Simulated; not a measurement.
## C2H5FInN: molecular dynamics (part 1 of 2)

System: C2H5FInN.
Method: RKS revPBE-d3bjatm/def2-SVP.

The geometry comes from this level: PBE0-D4/def2-TZVP. Figures and captions count atoms from 1; the log counts them from 0 in places.

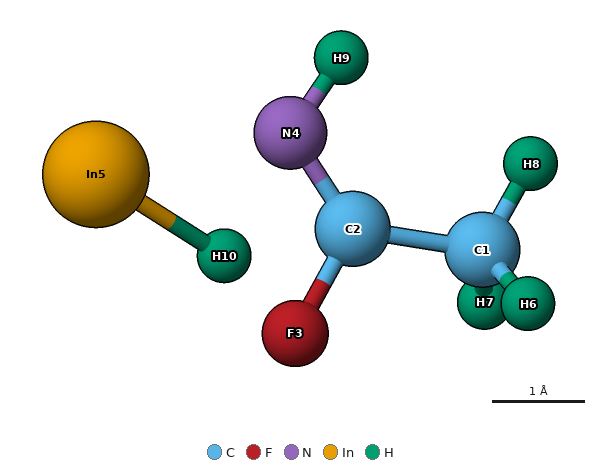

Figure 1. The input geometry (ball-and-stick view, seen at a tilt; atoms are numbered from 1 in the order of the input). Sticks mark near contacts. Bond lengths as drawn: C–C 1.48 Å, C–F 1.33 Å, C–H 1.09 Å, C–N 1.25 Å, H–In 1.88 Å and H–N 1.01 Å.

Input
```yaml
crystal:
  periodic: [false, false, false]
  atoms:
    - {symbol: C, position_ang: [-0.381921, -1.297534, 0.166423]}
    - {symbol: C, position_ang: [-0.549466, 0.147858, -0.109779]}
    - {symbol: F, position_ang: [-0.825488, 0.374453, -1.393492]}
    - {symbol: N, position_ang: [-0.468145, 1.154327, 0.633514]}
    - {symbol: In, position_ang: [1.429495, 2.723773, -0.588254]}
    - {symbol: H, position_ang: [-1.254382, -1.850183, -0.187177]}
    - {symbol: H, position_ang: [0.489070, -1.651750, -0.390440]}
    - {symbol: H, position_ang: [-0.231636, -1.481664, 1.228245]}
    - {symbol: H, position_ang: [-0.260512, 0.891551, 1.591113]}
    - {symbol: H, position_ang: [2.052975, 0.989177, -0.950154]}
basis:
  gaussian: {orbitals: def2-SVP}
hamiltonian: {xc: {name: revPBE}, dispersion: d3bjatm}
md: {timestep: 2 fs, n_steps: 20, ensemble: nvt_langevin, temperature: 1000, initial_velocities: maxwell_boltzmann, friction: 0.01, seed: 804}
```

Run on 4 threads of Arm Neoverse V1, 23 GiB of memory available, shared host.

Launch command:
```bash
dft run in.yaml --threads 4 --pin off --events-out ev --progress --plain --max-ram 10444MiB
```

Log
```
Functional definition: revPBE
  name "revPBE"
  cite "Zhang & Yang, Phys. Rev. Lett. 80, 890 (1998) doi:10.1103/PhysRevLett.80.890"
  cite "Perdew, Burke & Ernzerhof, Phys. Rev. Lett. 77, 3865 (1996) doi:10.1103/PhysRevLett.77.3865"
  parameter kappa = 1.245
  parameter beta = 0.06672455060314922
  exchange = pbe_x(kappa = kappa, mu = beta*pi^2/3)
  correlation = pbe_c(beta = beta)
1242 factors; their error is unknown
mean field evaluation 1: about -11521.1951 eV, gradient 6.3e1 eV
mean field evaluation 2: about -11486.6762 eV, gradient 1.2e2 eV
mean field evaluation 4: about -11530.1976 eV, gradient 8.4e0 eV
mean field evaluation 8: about -11530.3829 eV, gradient 1.3e-1 eV
mean field evaluation 16: about -11530.3230 eV, gradient 2.4e-3 eV
mean field -11530.32303169 eV, -423.7315558808 hartree, gradient 2.3e-5 eV, S^2 0.000000; 0 other end points of the search recorded, 0 dependent functions left out
the calculation of the forces begins
reference -11530.32308414 eV, -423.7315578083 hartree; 27, 27 occupied and 80, 80 virtual orbitals, 1242 factors
md step     0: t =     0.00 fs  T =   900.0 K  F+E_penalty+E_count = -11530.85771954 eV  E_kin = 1.163340 eV  (30 SCF iters)
these checks for a lower state are left out or cut short: starts, cluster_reference, orbital_swaps, neighbouring_geometries, increment
1242 factors; their error is unknown
mean field -11530.07205965 eV, -423.7223328287 hartree, gradient 9.6e-6 eV, S^2 0.000000; 0 other end points of the search recorded, 0 dependent functions left out
[... from here on the field's lines of each further geometry are left out, up to the last ...]
md step     1: t =     2.00 fs  T =   805.6 K  F+E_penalty+E_count = -11530.60469732 eV  E_kin = 1.041344 eV  (29 SCF iters, 5 dispersion substeps)
md step     2: t =     4.00 fs  T =   609.0 K  F+E_penalty+E_count = -11530.15412875 eV  E_kin = 0.787179 eV  (30 SCF iters, 5 dispersion substeps)
md step     3: t =     6.00 fs  T =   416.5 K  F+E_penalty+E_count = -11529.88762468 eV  E_kin = 0.538348 eV  (31 SCF iters, 5 dispersion substeps)
md step     4: t =     8.00 fs  T =   642.6 K  F+E_penalty+E_count = -11530.06353745 eV  E_kin = 0.830624 eV  (30 SCF iters, 5 dispersion substeps)
md step     5: t =    10.00 fs  T =   771.4 K  F+E_penalty+E_count = -11530.22876661 eV  E_kin = 0.997066 eV  (31 SCF iters, 5 dispersion substeps)
md step     6: t =    12.00 fs  T =   804.7 K  F+E_penalty+E_count = -11530.23972133 eV  E_kin = 1.040139 eV  (30 SCF iters, 5 dispersion substeps)
md step     7: t =    14.00 fs  T =   755.3 K  F+E_penalty+E_count = -11530.09132714 eV  E_kin = 0.976353 eV  (32 SCF iters, 5 dispersion substeps)
md step     8: t =    16.00 fs  T =   638.1 K  F+E_penalty+E_count = -11529.95493213 eV  E_kin = 0.824858 eV  (31 SCF iters, 5 dispersion substeps)
md step     9: t =    18.00 fs  T =   686.1 K  F+E_penalty+E_count = -11530.01403223 eV  E_kin = 0.886906 eV  (32 SCF iters, 5 dispersion substeps)
md step    10: t =    20.00 fs  T =   733.9 K  F+E_penalty+E_count = -11530.13147337 eV  E_kin = 0.948626 eV  (31 SCF iters, 5 dispersion substeps)
md step    11: t =    22.00 fs  T =   644.7 K  F+E_penalty+E_count = -11530.11894785 eV  E_kin = 0.833392 eV  (31 SCF iters, 5 dispersion substeps)
md step    12: t =    24.00 fs  T =   651.3 K  F+E_penalty+E_count = -11530.09698424 eV  E_kin = 0.841864 eV  (31 SCF iters, 5 dispersion substeps)
md step    13: t =    26.00 fs  T =   638.0 K  F+E_penalty+E_count = -11530.07535739 eV  E_kin = 0.824742 eV  (31 SCF iters, 5 dispersion substeps)
md step    14: t =    28.00 fs  T =   549.0 K  F+E_penalty+E_count = -11530.03336195 eV  E_kin = 0.709689 eV  (33 SCF iters, 5 dispersion substeps)
md step    15: t =    30.00 fs  T =   633.1 K  F+E_penalty+E_count = -11530.13661739 eV  E_kin = 0.818396 eV  (32 SCF iters, 5 dispersion substeps)
md step    16: t =    32.00 fs  T =   665.0 K  F+E_penalty+E_count = -11530.18087152 eV  E_kin = 0.859581 eV  (32 SCF iters, 5 dispersion substeps)
md step    17: t =    34.00 fs  T =   690.6 K  F+E_penalty+E_count = -11530.36026750 eV  E_kin = 0.892670 eV  (31 SCF iters, 5 dispersion substeps)
md step    18: t =    36.00 fs  T =   766.6 K  F+E_penalty+E_count = -11530.51381446 eV  E_kin = 0.990876 eV  (31 SCF iters, 5 dispersion substeps)
md step    19: t =    38.00 fs  T =   721.2 K  F+E_penalty+E_count = -11530.56856482 eV  E_kin = 0.932201 eV  (31 SCF iters, 5 dispersion substeps)
the calculation of the forces begins
reference -11529.90091536 eV, -423.7160433921 hartree; 27, 27 occupied and 80, 80 virtual orbitals, 1242 factors
1242 factors; their error is unknown
mean field evaluation 192: about -11529.9557 eV, gradient 1.2e-1 eV
mean field -11529.90086141 eV, -423.7160414095 hartree, gradient 1.9e-5 eV, S^2 0.000000; 1 other end points of the search recorded, 0 dependent functions left out
the calculation of the forces begins
reference -11529.90091536 eV, -423.7160433921 hartree; 27, 27 occupied and 80, 80 virtual orbitals, 1242 factors
md step    20: t =    40.00 fs  T =   619.5 K  F+E_penalty+E_count = -11530.42827477 eV  E_kin = 0.800713 eV  (31 SCF iters, 5 dispersion substeps)
```

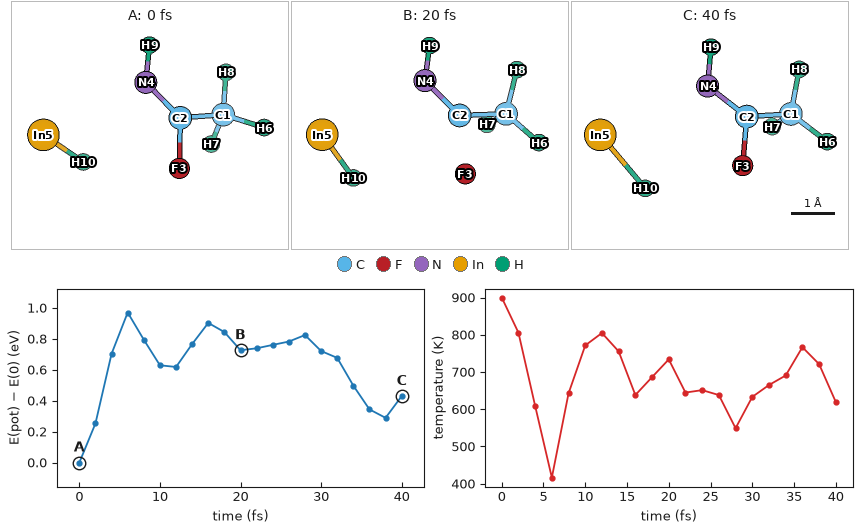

Figure 2. Frames of the molecular dynamics (ball-and-stick, seen at a tilt) above the curves, on which the letters mark them. The trajectory kept here has 21 frames over 40 fs. The temperature starts at 900 K, ranges from 416 to 900 K and averages 665 K over the second half. The potential energy ends 0.429 eV above its first value. After an unweighted best fit of the last frame on the first, the root-mean-square displacement is 0.31 Å, and H10 has moved furthest (0.58 Å).

```
Total energy: -11530.42832872 eV, -423.7354254755 hartree
Atom 0 at    -0.572661    -1.483002     0.027902 Å, force    -0.646720     1.265966     0.265002 eV/Å
Atom 1 at    -0.714359     0.021160    -0.129455 Å, force     0.545951    -0.947218    -1.273862 eV/Å
Atom 2 at    -1.012694     0.397602    -1.339408 Å, force    -1.155896    -0.569418    -3.043368 eV/Å
Atom 3 at    -0.461838     1.036041     0.556167 Å, force     1.123124     0.422455     4.130536 eV/Å
Atom 4 at     1.457092     2.745420    -0.592722 Å, force    -0.004965    -0.535052    -0.358489 eV/Å
Atom 5 at    -1.270791    -2.025068    -0.642497 Å, force    -0.007493     0.011347     0.385506 eV/Å
Atom 6 at     0.445051    -1.771127    -0.196553 Å, force     0.911839    -0.089230    -0.549983 eV/Å
Atom 7 at    -0.669199    -1.654224     1.095424 Å, force    -0.515072    -0.720744     0.630288 eV/Å
Atom 8 at    -0.183109     0.695624     1.519885 Å, force    -0.215016     0.668106    -0.596977 eV/Å
Atom 9 at     1.753511     1.073184    -1.755283 Å, force    -0.035752     0.493788     0.411347 eV/Å
Dipole moment:    -0.261494    -0.645540     0.517159 e Å
```

Trajectory as extended XYZ (Å, eV, eV/Å), 21 frames, from step=0 to step=20
```
10
Properties=species:S:1:pos:R:3:forces:R:3 step=0 time_fs=0.0 energy=-11530.85772 temperature=900.0
C    -0.3819   -1.2975    0.1664   -0.0191   0.0053   0.0905
C    -0.5495    0.1479   -0.1098   -0.0876  -0.7691  -0.3526
F    -0.8255    0.3745   -1.3935   -0.1800   0.1178  -0.9240
N    -0.4681    1.1543    0.6335   -0.0495   1.2867   0.5633
In    1.4295    2.7238   -0.5883   -0.0125   0.4092  -0.0037
H    -1.2544   -1.8502   -0.1872   -0.4298  -0.3146  -0.1871
H     0.4891   -1.6518   -0.3904    0.4289  -0.1991  -0.2762
H    -0.2316   -1.4817    1.2282    0.0890  -0.1396   0.5519
H    -0.2605    0.8916    1.5911    0.1334  -0.1002   0.5973
H     2.0530    0.9892   -0.9502    0.1271  -0.2964  -0.0595
10
Properties=species:S:1:pos:R:3:forces:R:3 step=1 time_fs=2.0 energy=-11530.60470 temperature=805.6
C    -0.3729   -1.2848    0.1561   -0.3113  -0.1565   1.2619
C    -0.5555    0.1927   -0.1482    0.4853  -4.2661   1.5118
F    -0.8366    0.3537   -1.3859   -0.4950   1.0645  -3.0861
N    -0.4594    1.1381    0.6363   -0.3586   3.3614   0.3229
In    1.4295    2.7233   -0.5848    0.0834   0.3133  -0.0081
H    -1.2331   -1.8745   -0.1768   -0.5012  -0.0904  -0.3474
H     0.4901   -1.7061   -0.3816    0.3597   0.1304   0.0021
H    -0.3074   -1.4832    1.2696    0.2944   0.2429  -0.7898
H    -0.3623    0.8990    1.5983    0.4357  -0.4638   1.1617
H     2.0933    0.9862   -1.0079    0.0076  -0.1357  -0.0289
10
Properties=species:S:1:pos:R:3:forces:R:3 step=2 time_fs=4.0 energy=-11530.15413 temperature=609.0
C    -0.3683   -1.2739    0.1507   -0.9058  -1.0292   0.8974
C    -0.5603    0.2212   -0.1842    1.1265  -6.2238   4.1028
F    -0.8503    0.3356   -1.3809   -0.9370   1.8104  -5.5273
N    -0.4534    1.1242    0.6386   -0.4576   3.9798   2.0894
In    1.4292    2.7231   -0.5816    0.1967   0.1080  -0.0366
H    -1.2314   -1.9009   -0.1949    0.0035   0.4529  -0.2388
H     0.4973   -1.7675   -0.3656   -0.0210   0.6141   0.3951
H    -0.3952   -1.4787    1.2739    0.6009   0.3707  -0.9646
H    -0.4554    0.8840    1.6470    0.5438  -0.1872  -0.7567
H     2.1508    0.9686   -1.0670   -0.1499   0.1042   0.0393
10
Properties=species:S:1:pos:R:3:forces:R:3 step=3 time_fs=6.0 energy=-11529.88762 temperature=416.5
C    -0.3698   -1.2685    0.1474   -1.4996  -1.4930  -0.2337
C    -0.5611    0.2255   -0.2062    1.4680  -6.0413   5.7729
F    -0.8672    0.3184   -1.3865   -1.0992   2.1522  -6.3784
N    -0.4480    1.1175    0.6456   -0.7487   3.4033   1.7963
In    1.4303    2.7234   -0.5789    0.2859  -0.1058  -0.0781
H    -1.2440   -1.9094   -0.2304    0.5167   0.8237  -0.0847
H     0.5026   -1.8033   -0.3326   -0.1561   0.8193   0.5078
H    -0.4766   -1.4550    1.2378    0.7474   0.1870  -0.0475
H    -0.5226    0.8574    1.6646    0.7786  -0.0602  -1.3778
H     2.2055    0.9463   -1.1332   -0.2929   0.3148   0.1232
10
Properties=species:S:1:pos:R:3:forces:R:3 step=4 time_fs=8.0 energy=-11530.06354 temperature=642.6
C    -0.3789   -1.2685    0.1390   -1.7274  -0.9266  -0.8848
C    -0.5582    0.2057   -0.2086    1.2218  -3.9890   5.1380
F    -0.8866    0.3045   -1.4056   -0.6736   2.0735  -4.7463
N    -0.4462    1.1209    0.6582   -0.9088   2.0509  -0.7538
In    1.4323    2.7238   -0.5768    0.3275  -0.2709  -0.1213
H    -1.2392   -1.8781   -0.2805    0.3332   0.5376  -0.1102
H     0.4948   -1.7982   -0.2878    0.3664   0.5066   0.2490
H    -0.5386   -1.4093    1.1949    0.6295  -0.1956   1.1196
H    -0.5548    0.8149    1.6296    0.8090  -0.2324  -0.0899
H     2.2316    0.9236   -1.2006   -0.3777   0.4457   0.1996
10
Properties=species:S:1:pos:R:3:forces:R:3 step=5 time_fs=10.0 energy=-11530.22877 temperature=771.4
C    -0.3935   -1.2705    0.1258   -1.8695   0.1148   0.6985
C    -0.5522    0.1720   -0.1957    0.6244  -0.8192   3.0304
F    -0.9089    0.2971   -1.4343    0.0512   1.6667  -1.9929
N    -0.4462    1.1321    0.6735   -0.9683   0.3199  -2.8642
In    1.4336    2.7234   -0.5757    0.3426  -0.3788  -0.1637
H    -1.2141   -1.8193   -0.3324   -0.6471  -0.3403  -0.4551
H     0.4730   -1.7767   -0.2288    1.6176  -0.2350  -0.2801
H    -0.5817   -1.3533    1.1920    0.5143  -0.4967   0.7819
H    -0.5588    0.7588    1.5997    0.7527  -0.3409   0.9839
H     2.2444    0.9119   -1.2591   -0.4179   0.5096   0.2612
10
Properties=species:S:1:pos:R:3:forces:R:3 step=6 time_fs=12.0 energy=-11530.23972 temperature=804.7
C    -0.4113   -1.2736    0.1180   -1.0301  -0.4116   1.9772
C    -0.5437    0.1381   -0.1707   -0.0464   2.2345   0.6858
F    -0.9324    0.2955   -1.4664    0.7037   1.1150   0.4427
N    -0.4455    1.1449    0.6844   -1.0732  -1.8600  -1.9815
In    1.4338    2.7223   -0.5745    0.3538  -0.4237  -0.2090
H    -1.2132   -1.7722   -0.3930   -0.8873  -0.8122  -0.5006
H     0.5006   -1.7647   -0.1685    1.1682  -0.1435  -0.2064
H    -0.6105   -1.3123    1.2164    0.4062  -0.7606  -0.2333
H    -0.5332    0.6881    1.6196    0.8324   0.5393  -0.2798
H     2.2553    0.9206   -1.3032   -0.4273   0.5228   0.3050
```

Timing: the run behind this (10 atoms in its input) took 24 s on 4 threads of Arm Neoverse V1. The machine was shared, so the time is rough. The program was a development build.
